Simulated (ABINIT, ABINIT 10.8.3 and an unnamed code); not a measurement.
## Do two plane-wave codes agree on Selenium (P3_121, 3 atoms a cell)?

Aim: repeat a many-body step on Selenium (P3_121, 3 atoms a cell) in a second program.

Main program and level: ABINIT 10.8.3 and the unnamed code; PBE and many-body steps on it, plane waves.

## Step 1: The structure

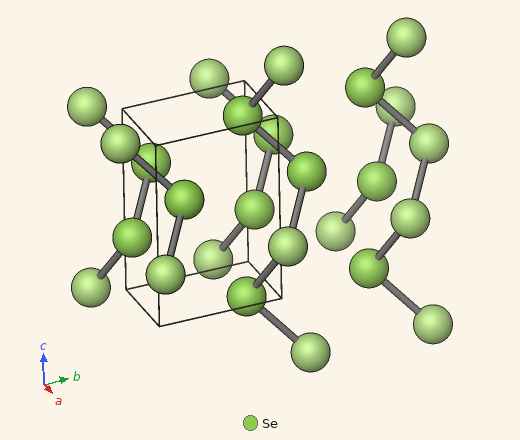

Start, viewed slightly off an axis; selenium green. 1×2×1 cells are drawn. Some periodic images of atoms are drawn too.

Coordinates:

```cif
data_structure
_symmetry_space_group_name_H-M 'P 1'
_symmetry_Int_Tables_number 1
_cell_length_a 4.3662
_cell_length_b 4.3662
_cell_length_c 4.9536
_cell_angle_alpha 90.000
_cell_angle_beta 90.000
_cell_angle_gamma 120.000
_cell_volume 81.78
loop_
_atom_site_label
_atom_site_type_symbol
_atom_site_fract_x
_atom_site_fract_y
_atom_site_fract_z
_atom_site_occupancy
Se1 Se 0.22540 0.00000 0.33333 1
Se2 Se 0.00000 0.22540 0.66667 1
Se3 Se 0.77460 0.77460 0.00000 1
```

The cell and positions come from the Crystallography Open Database and are kept as given unless a step says otherwise.

## Step 2: Empty states on the mesh, 3×3×4 mesh, 308 bands

This step: ABINIT 10.8.3; DFT, PBE, plane waves, norm-conserving pseudopotentials.

The sums over transitions need many empty states on a uniform mesh; this step solves for them.

run.abi

```
acell 3*1.0 Angstrom
rprim 
  4.366199999998 0.000000000000 0.000000000000
  -2.183099999999 3.781240118002 0.000000000000
  0.000000000000 0.000000000000 4.953600000000
ntypat 1
znucl 34
natom 3
typat 1 1 1
xred 
  0.225400000000 0.000000000000 0.333333333333
  0.000000000000 0.225400000000 0.666666666667
  0.774600000000 0.774600000000 -0.000000000000
pp_dirpath "pseudos"
pseudos "Se.upf"
ecut 48
ngkpt 3 3 4
nshiftk 1
shiftk 0 0 0
kptopt 1
chksymbreak 0
iscf -2
irdden 1
istwfk *1
nband 308
nbdbuf 28
tolwfr 1e-09
nstep 60
prtvol 0
indata_prefix "in"
outdata_prefix "out"
tmpdata_prefix "tmp"
```

Run with:

```console
$ OMP_NUM_THREADS=1 mpirun -n 8 abinit run.abi > log
```

Numbers of over 12 decimals in the logs are rounded to 6 here.

The program printed:

```text
.Version 10.8.3 of ABINIT. v10.8.2 released Aug 2026.

 Symmetries : space group P3_1 2 1 (#152); Bravais hP (primitive hexag.)
[... echo of the input left out ...]
== DATASET  1 ==================================================================
-   mpi_nproc: 8, omp_nthreads: 1 (-1 if OMP is not activated)
-    --> not optimal distribution: autoparal keyword recommended in input file <--

--- !DatasetInfo
iteration_state: {dtset: 1, }
dimensions: {natom: 3, nkpt: 10, mband: 308, nsppol: 1, nspinor: 1, nspden: 1, mpw: 8799, }
cutoff_energies: {ecut:  48.0, pawecutdg:  -1.0, }
[...]
4.49964    4.49965    4.49975    4.52323    4.52818    4.52818    4.53087    4.55723
   4.56614    4.56615    4.56621    4.59139    4.59141    4.60599    4.60621    4.61115
   4.62251    4.62328    4.66301    4.66593
 prteigrs : prtvol=0 or 1, do not print more k-points.

== END DATASET(S) ==============================================================
================================================================================

 -outvars: echo values of variables after computation  --------
            nband         308
             nkpt          10
          spgroup         152
 [... the other variables as echoed above ...]

 Calculation completed.
```

Hardware: 8 MPI ranks of Arm Neoverse V2, shared host.

This step gave:

| Item | Value |
| --- | --- |
| gap | 1.261 eV |
| k of the valence top | 0.3333, 0.3333, 0.5 |
| k of the conduction bottom | 0.3333, 0.3333, 0.5 |
| least direct gap | 1.261 eV |
| k points computed | 10 |
| lowest point of the top converged band, above the valence top | 111.0829 eV |

On this mesh the gap is 1.261 eV.

The density comes from a self-consistent run that is not shown.

## Step 3: Screening, 3×3×4 mesh, 135 bands, screening to 141.5 eV

The RPA dielectric matrix is built and inverted for each q.

This step: RPA screening on PBE, plane waves, norm-conserving pseudopotentials.

run.abi: that of step 2 with these lines changed.

```diff
@@ -21,10 +21,11 @@
 chksymbreak 0
-iscf -2
-irdden 1
 istwfk *1
-nband 308
-nbdbuf 28
-tolwfr 1e-09
-nstep 60
-prtvol 0
+occopt 1
+irdwfk 1
+optdriver 3
+nband 135
+ecuteps 5.2
+inclvkb 2
+awtr 1
+symchi 1
 indata_prefix "in"
```

The program printed:

```text
.Version 10.8.3 of ABINIT. v10.8.2 released Aug 2026.

 Symmetries : space group P3_1 2 1 (#152); Bravais hP (primitive hexag.)
[... echo of the input left out ...]
== DATASET  1 ==================================================================
-   mpi_nproc: 8, omp_nthreads: 1 (-1 if OMP is not activated)

--- !DatasetInfo
iteration_state: {dtset: 1, }
dimensions: {natom: 3, nkpt: 10, mband: 135, nsppol: 1, nspinor: 1, nspden: 1, mpw: 8799, }
cutoff_energies: {ecut:  48.0, pawecutdg:  -1.0, }
electrons: {nelect:   7.20000000E+01, charge:   0.00000000E+00, occopt:   1.00000000E+00, tsmear:   1.00000000E-02, }

 SCREENING: Calculation of the susceptibility and dielectric matrices

 Based on a program developped by R.W. Godby, V. Olevano, G. Onida, and L. Reining.
 Incorporated in ABINIT by V. Olevano, G.-M. Rignanese, and M. Torrent.
.Using double precision arithmetic ; gwpc =  8

[... cell and pseudopotentials left out ...]
--------------------------------------------------------------------------------

 ==== K-mesh for the wavefunctions ====
 Number of points in the irreducible wedge :    10
[... list of points left out ...]
 Together with  6 symmetry operations and time-reversal symmetry
 yields    36 points in the full Brillouin Zone.

 ==== Q-mesh for the screening function ====
 Number of points in the irreducible wedge :    10
[... list of points left out ...]
 Together with  6 symmetry operations and time-reversal symmetry
 yields    36 points in the full Brillouin Zone.

 setmesh: FFT mesh size selected  =    32x   32x   45
          total number of points  =        46080

 vcoul_init : cutoff-mode = AUXILIARY_FUNCTION
 q-points for optical limit:   1
     1)      0.000010    0.000020    0.000030

- screening: taking advantage of time-reversal symmetry
- Maximum band index for partially occupied states nbvw = 36
- Remaining bands to be divided among processors   nbcw = 99
- Number of bands treated by each node ~12

 Number of electrons calculated from density =   72.0000; Expected =   72.0000
 average of density, n =  0.130460
 r_s =    1.2231
 omega_plasma =   34.8413 [eV]

 calculating chi0 at frequencies [eV] :
  1    0.000000E+00    0.000000E+00
  2    0.000000E+00    3.484128E+01

--------------------------------------------------------------------------------
  q-point number  1        q = ( 0.000000, 0.000000, 0.000000) [r.l.u.]
--------------------------------------------------------------------------------
[... chi0 elements left out ...]
 For q-point:  0.000010 0.000020 0.000030
  dielectric constant =  12.3850
  dielectric constant without local fields =  14.2942

  Average fulfillment of the sum rule on Im[epsilon] for q-point    1 :     29.67  [%]
[... wings left out ...]
  q-point number  2        q = ( 0.333333, 0.000000, 0.000000) [r.l.u.]
--------------------------------------------------------------------------------
[... chi0 elements left out ...]
  Average fulfillment of the sum rule on Im[epsilon] for q-point    2 :     32.24  [%]

 [... 8 further q-points ...]
```

This step gave:

* ε∞ with local fields, on this mesh, along the program's q direction: 12.38
* the same without local fields: 14.29
* plasma frequency: 34.84 eV
* plane waves in the screening matrix: 315

Local fields lower ε∞ by 13 %. On a Γ-centred mesh this coarse the value itself is usually too large, while a short band sum pulls it down.

## Step 4: ABINIT, norm-conserving, Godby-Needs plasmon pole

The self-energy is evaluated for the states that the input lists, and the levels follow from it, in one-shot runs by the linearised quasiparticle equation.

This step: G0W0 on PBE, plane waves, norm-conserving pseudopotentials.

run.abi: that of step 3 with these lines changed.

```diff
@@ -24,8 +24,17 @@
 irdwfk 1
-optdriver 3
+optdriver 4
 nband 135
+gwcalctyp 0
+ecutsigx 48
+symsigma 1
+nkptgw 2
+kptgw 
+  0.3333333333 0.3333333333 0.5000000000
+  0.0000000000 0.0000000000 0.0000000000
+bdgw 
+  35 39
+  34 38
 ecuteps 5.2
-inclvkb 2
-awtr 1
-symchi 1
+irdscr 1
+ppmodel 1
 indata_prefix "in"
```

The program printed:

```text
.Version 10.8.3 of ABINIT. v10.8.2 released Aug 2026.

 Symmetries : space group P3_1 2 1 (#152); Bravais hP (primitive hexag.)
[... echo of the input left out ...]
== DATASET  1 ==================================================================
-   mpi_nproc: 8, omp_nthreads: 1 (-1 if OMP is not activated)

--- !DatasetInfo
iteration_state: {dtset: 1, }
dimensions: {natom: 3, nkpt: 10, mband: 135, nsppol: 1, nspinor: 1, nspden: 1, mpw: 8799, }
cutoff_energies: {ecut:  48.0, pawecutdg:  -1.0, }
electrons: {nelect:   7.20000000E+01, charge:   0.00000000E+00, occopt:   1.00000000E+00, tsmear:   1.00000000E-02, }

 SIGMA: Calculation of the GW corrections

 Based on a program developped by R.W. Godby, V. Olevano, G. Onida, and L. Reining.
 Incorporated in ABINIT by V. Olevano, G.-M. Rignanese, and M. Torrent.
.Using double precision arithmetic ; gwpc =  8

[... cell and pseudopotentials left out ...]
--------------------------------------------------------------------------------

 ==== K-mesh for the wavefunctions ====
 Number of points in the irreducible wedge :    10
[... list of points left out ...]
 Together with  6 symmetry operations and time-reversal symmetry
 yields    36 points in the full Brillouin Zone.

 ==== Q-mesh for screening function ====
 Number of points in the irreducible wedge :    10
[... list of points left out ...]
 Together with  6 symmetry operations and time-reversal symmetry
 yields    36 points in the full Brillouin Zone.

 vcoul_init : cutoff-mode = AUXILIARY_FUNCTION
 q-points for optical limit:   1
     1)      0.000010    0.000020    0.000030
 setmesh: FFT mesh size selected  =    45x   45x   60
          total number of points  =       121500

 Number of electrons calculated from density =   72.0000; Expected =   72.0000
 average of density, n =  0.130460
 r_s =    1.2231
 omega_plasma =   34.8413 [eV]

 === KS Band Gaps ===
  >>>> For spin  1
   Minimum direct gap =   1.2613 [eV], located at k-point      :   0.3333  0.3333  0.5000
   Fundamental gap    =   1.2613 [eV], Top of valence bands at :   0.3333  0.3333  0.5000
                                       Bottom of conduction at :   0.3333  0.3333  0.5000
 SIGMA fundamental parameters:
 PLASMON POLE MODEL  1
 number of plane-waves for SigmaX                 8795
 number of plane-waves for SigmaC and W            315
 number of plane-waves for wavefunctions          8795
 number of bands                                   135
 number of independent spin polarizations            1
 number of spinorial components                      1
 number of k-points in IBZ                          10
 number of q-points in IBZ                          10
 number of symmetry operations                       6
 number of k-points in BZ                           36
 number of q-points in BZ                           36
 number of frequencies for dSigma/dE                 9
 frequency step for dSigma/dE [eV]                0.25
 number of omega for Sigma on real axis              0
 max omega for Sigma on real axis  [eV]           0.00
 zcut for avoiding poles [eV]                     0.10

 EPSILON^-1 parameters (SCR file):
 dimension of the eps^-1 matrix on file            315
 dimension of the eps^-1 matrix used               315
 number of plane-waves for wavefunctions          8795
 number of bands                                   135
 number of q-points in IBZ                          10
 number of frequencies                               2
 number of real frequencies                          1
 number of imag frequencies                          1

 matrix elements of self-energy operator (all in [eV])

 Perturbative Calculation

--- !SelfEnergy_ee
iteration_state: {dtset: 1, }
kpoint     : [   0.333,    0.333,    0.500, ]
spin       : 1
KS_gap     :    1.261
QP_gap     :    1.930
Delta_QP_KS:    0.669
data: !SigmaeeData |
     Band     E0 <VxcDFT>   SigX SigC(E0)      Z dSigC/dE  Sig(E)    E-E0       E
       35   4.066 -14.645 -16.399   1.560   0.785  -0.274 -14.798  -0.152   3.914
       36   4.066 -14.645 -16.399   1.560   0.785  -0.274 -14.798  -0.152   3.914
       37   5.327 -14.118 -10.310  -3.156   0.791  -0.264 -13.602   0.516   5.843
       38   7.003 -14.216  -9.793  -3.598   0.786  -0.273 -13.568   0.648   7.651
       39   7.003 -14.216  -9.793  -3.598   0.786  -0.273 -13.568   0.648   7.651

--- !SelfEnergy_ee
iteration_state: {dtset: 1, }
kpoint     : [   0.000,    0.000,    0.000, ]
spin       : 1
KS_gap     :    2.305
QP_gap     :    3.145
Delta_QP_KS:    0.840
data: !SigmaeeData |
     Band     E0 <VxcDFT>   SigX SigC(E0)      Z dSigC/dE  Sig(E)    E-E0       E
       34   2.240 -13.218 -16.259   2.575   0.771  -0.298 -13.577  -0.359   1.881
       35   2.240 -13.218 -16.259   2.575   0.771  -0.298 -13.577  -0.359   1.881
       36   3.873 -14.174 -16.657   2.164   0.779  -0.284 -14.422  -0.248   3.624
       37   6.177 -14.128  -9.811  -3.564   0.786  -0.272 -13.536   0.592   6.769
       38   6.177 -14.128  -9.811  -3.564   0.786  -0.272 -13.536   0.592   6.769

== END DATASET(S) ==============================================================
================================================================================

 -outvars: echo values of variables after computation  --------
           etotal      0.0000000000E+00
            nband         135
             nkpt          10
          spgroup         152
 [... the other variables as echoed above ...]

 Calculation completed.
```

Numbers from this step:

- G0W0 gap on the points computed: 1.929 eV
- starting gap on the mesh: 1.261 eV
- k of the valence top: 0.3333, 0.3333, 0.5
- k of the conduction bottom: 0.3333, 0.3333, 0.5
- Z at the valence top: 0.785
- Z at the conduction bottom: 0.791
- least direct G0W0 gap on the computed points: 1.929 eV

The gap on the mesh goes from 1.26 eV to 1.93 eV, a correction of +0.67 eV.

## Step 5: unnamed code, norm-conserving, Godby-Needs plasmon pole

This step: unnamed code; G0W0 on PBE, plane waves, norm-conserving pseudopotentials.

G0W0 replaces the xc potential by the self-energy, built once from these orbitals. Only a window of levels is corrected, while the sums run over the empty bands that the input names.

input.yaml

```yaml
crystal:
  lattice:
    - [4.3662, 0.0, 0.0]
    - [-2.1831, 3.781240118, 0.0]
    - [0.0, 0.0, 4.9536]
  atoms:
    - { symbol: Se, position: [0.2254, 0.0, 0.3333333333] }
    - { symbol: Se, position: [0.0, 0.2254, 0.6666666667] }
    - { symbol: Se, position: [0.7746, 0.7746, 0.0] }
kpoints:
  mp_grid: { grid: [3, 3, 4] }
hamiltonian:
  xc: pbe
  pseudopotentials: { kind: nc, accuracy: stringent }
scf:
  occupations: { method: fixed }
gw:
  n_empty_bands: 99
  ecut_chi: 141.5
  qp_bands: [v2, c2]
  qp_kpoints: [[0.3333333333333, 0.3333333333333, 0.5], [0.0, 0.0, 0.0]]
  screening: { model: godby_needs }
  pair_densities: pseudo
  plasmon_pole_fit_frequency: 34.8413
basis:
  ecutwfc: 1306.15
```

Run with:

```console
$ dft run input.yaml --threads 8 --pin off --max-ram 14745MiB --backend cpu --events-out ev --progress --plain --runs-dir out
```

The program printed:

```text
Warning: basis.ecutwfc = 1306.15 eV is below the records' recommended 1414.992085 eV, and the density's cutoff is lower with it unless basis.ecutrho_ratio is high enough to keep the records' density cutoff: compare with a run at a higher cutoff
Warning: basis.ecutrho_ratio 4 (ecutrho = 5224.6 eV, dense FFT grid 54×54×60): the grid does not resolve the core-correction charge of Se (measure 0.17 e/Å^2.5); warned from 0.08. The energy and each atom's force then go with where the atoms sit on the grid: [figures from the program's tests cut] If this deck is also warned that a cutoff or its ratio is below what is recommended, mend that before anything below. First try basis.xc_grid, which is 1 on this run (the dense grid itself), where it is not refused (2, then 3). Above 1 the core-correction charge is laid on the exchange–correlation grid, and this warning is never given, whether or not the level is enough: [rest of the remark cut]
Engine: dft, aarch64-unknown-linux-gnu
Pseudopotentials: kind: nc
Pseudopotential: Se, nc, valence charge 24, recommended cutoff 1414.992085 eV (normal), Se.nc.paw (PseudoDojo's, or run here from an input of PseudoDojo's; its table is named by hamiltonian.pseudopotentials.accuracy)
Functional definition: PBE
  parameter kappa = 0.804
  parameter beta = 0.066725
  exchange = pbe_x(kappa = kappa, mu = beta*pi^2/3)
  correlation = pbe_c(beta = beta)
Crystal: 3 atoms, lattice volume = 81.782 Å³
Basis set: ecut = 1306.15 eV, 8795 PW (Γ)
Bands: 44, of which v1, the nominal top of the filled ones, is band 36 counted from 1 (35 counted from 0)
Symmetry: 6 space group operations
Space group: P3121 (ITA 152), of the structure as read, at distance tolerance 4.3e-5 Å
k-points: 10 of 36 (time reversal used)
Non-local potential: Se, projectors of the file, l = 0: 2, l = 1: 2, l = 2: 2
Initial density: superposition of atomic densities (chi_scale 0.1, normalization cell)
Initial wavefunctions: pseudopotential atomic-orbital guess
Functional: x = pbe(κ = 0.804, μ = 0.219515), c = pbe(β = 0.066725)
SCF iter   1: F=—  HF=-27613.741265 eV  |F-HF|=—  |Δ(HF+E_count)|=         —  Δρ=2.98e-2  dr2=3.91e-1  ethr=3.10e-3  ⟨swp⟩=5.0  Hψ=1419  notcnv=0  defer=55
preconditioner: auto → Resta (q_TF=auto, 2.671 Å⁻¹)  ε∞=3.0  [insulator: Δε(μ)=1.367 eV  Ē_g=12.294 eV  n_scr=22 (ndim 8)  ℏωp=17.4 eV  f_vac=0.182  ε∞_Penn≈3.0]
SCF iter   2: F=—  HF=-27613.692198 eV  |F-HF|=—  |Δ(HF+E_count)|=   4.91e-2  Δρ=1.62e-2  dr2=1.20e-1  ethr=5.44e-4  ⟨swp⟩=1.9  Hψ=540  notcnv=0  defer=56
SCF iter   3: F=—  HF=-27613.681166 eV  |F-HF|=—  |Δ(HF+E_count)|=   1.10e-2  Δρ=1.56e-3  dr2=1.33e-3  ethr=1.66e-4  ⟨swp⟩=2.0  Hψ=527  notcnv=0  defer=58
SCF iter   4: F=—  HF=-27613.683107 eV  |F-HF|=—  |Δ(HF+E_count)|=   1.94e-3  Δρ=6.21e-4  dr2=1.82e-4  ethr=1.85e-6  ⟨swp⟩=2.4  Hψ=684  notcnv=0  defer=59
SCF iter   5: F=—  HF=-27613.683262 eV  |F-HF|=—  |Δ(HF+E_count)|=   1.55e-4  Δρ=2.36e-4  dr2=2.18e-5  ethr=2.53e-7  ⟨swp⟩=2.0  Hψ=667  notcnv=0  defer=57
SCF iter   6: F=—  HF=-27613.683264 eV  |F-HF|=—  |Δ(HF+E_count)|=   2.02e-6  Δρ=4.55e-5  dr2=1.19e-6  ethr=3.02e-8  ⟨swp⟩=2.0  Hψ=715  notcnv=0  defer=48
SCF iter   7: F=-27613.683267 eV  HF=-27613.683267 eV  |F-HF|=1.64e-8  |Δ(HF+E_count)|=   2.53e-6  Δρ=1.49e-5  dr2=7.74e-8  ethr=1.39e-10  ⟨swp⟩=13.1  Hψ=2170  notcnv=0
SCF 1 converged in 7 iterations: F = -27613.683267 eV  dr2 = 7.74e-8
NSCF: frozen V_eff on 10 k-points
G₀W₀ screening: q 1/10
[... further progress lines ...]
NSCF: frozen V_eff on 1 k-points
NSCF: frozen V_eff on 1 k-points
SCF converged after 7 iterations
Free energy (F): -27613.683267 eV
Harris-Foulkes:  -27613.683267 eV  (|F-HF|=1.64e-8)
Internal energy: -27613.683267 eV  (E = F + TS)
E sigma→0 (E₀):  -27613.683267 eV
Fermi energy:    7.821633 eV
--- Per-component energies (eV) ---
  E_band       = -4893.170207
  E_kinetic    = 11929.921604
  E_local      = -30828.235268  (includes V_loc(G=0)·N_el)
  E_nonlocal   = -7064.461707
  E_hartree    = 11910.568321
  E_xc         = -2352.933245
  E_vxc        = -2751.543832  (∫ρ·V_xc dr)
  E_ewald      = -11208.542972
  E_smearing   = -0.000000  (= −TS)
  E_closure    = -0.000000  (closes the sum)
  Σ components = -27613.683267   (vs F -27613.683267, Δ=0.00e0)
--- Band table (eV; the first three rows and the last of 10) ---
  k-point 0: bands = [... 32 lower, 4.2821, 5.9959, 5.9959, 7.6284, 9.9329, 9.9329, 10.2080, 14.2130, ... 4 higher]
  k-point 1: bands = [... 32 lower, 4.5398, 6.0933, 6.4697, 7.2038, 9.5035, 9.5724, 9.7429, 14.7920, ... 4 higher]
  k-point 2: bands = [... 32 lower, 4.6520, 6.4932, 6.4932, 6.9150, 9.2591, 9.2591, 9.3257, 14.3286, ... 4 higher]
  k-point 9: bands = [... 32 lower, 3.0873, 7.0539, 7.8216, 7.8216, 9.0829, 10.7589, 10.7589, 14.7129, ... 4 higher]
--- G₀W₀: ω_p = 34.8413 eV, 36 q-points, 99 empty bands' worth ---
  eigenvalues of the whole cell's RPA ε∞ on this k-mesh (on a slab, of 1 + 4πα/V) = 11.4416, 11.4416, 13.6444; static W/v taken at q = 0 is 0.085199
  GN-PPA: 1405372/3518109 pairs with Re ω̃² < 0 across q-mesh
    ik  band        ε_KS         Σx   Σc(E_QP)       V_xc       Z   E_QP_lin       E_QP  E_QP is
     0    35      5.9959   -16.5491     2.8405   -13.2179  0.7678     5.5033     5.5052  root
     0    36      7.6284   -16.9537     2.3930   -14.1740  0.7751     7.2407     7.2418  root
     0    37      9.9329    -9.8507    -3.8038   -14.1281  0.7818    10.4080    10.4065  root
     0    38      9.9329    -9.8507    -3.8038   -14.1281  0.7818    10.4080    10.4065  root
     9    35      7.8216   -16.6983     1.7579   -14.6453  0.7804     7.5261     7.5266  root
     9    36      7.8216   -16.6983     1.7579   -14.6453  0.7804     7.5261     7.5266  root
     9    37      9.0829   -10.3459    -3.3700   -14.1183  0.7868     9.4862     9.4853  root
     9    38     10.7589    -9.8364    -3.8555   -14.2158  0.7819    11.2847    11.2828  root
```

Run time: 18 s. Hardware: 8 threads; peak memory 2.1 GiB; 2.3 min of CPU time.

This step gave:

```
G0W0 gap on the points computed : 1.959 eV
starting gap on the mesh        : 1.261 eV
Z at the valence top            : 0.7804
Z at the conduction bottom      : 0.7868
k of the valence top            : 0.3333, 0.3333, -0.5
k of the conduction bottom      : 0.3333, 0.3333, -0.5
gap by the linearised equation  : 1.960 eV
```

Against G0W0 in ABINIT (3×3×4 mesh, 135 bands, screening to 141.5 eV, Godby-Needs plasmon pole), the gap moves by +0.030 eV.

(Part 1 of 2 ends here.)

[Paths, hosts, dates, memory and timing lines, banners, echoed tables and standing remarks are left out of the program output.]

[Logs are printed without paths, hosts, clocks, repeated set-up lines and the standing remarks that a program may print on its own settings, such as how far it seeks lower states.]

[Runs of the session that timed out or met a known fault of the program may be left out.]

[Hosts, paths, dates, database ids (printed as entryN), source tags and the programs' standing remarks are cut or masked in the printed files.]

[G0W0 gaps are taken among the corrected bands and points alone; a level outside them can change the order at an edge.]

[Where the unnamed code stands beside ABINIT at settings called matched, ABINIT's density can come from a denser mesh and the files from another edition; pairs whose starting gaps differed by over 0.03 eV were left out, so agreement reads better than it is.]
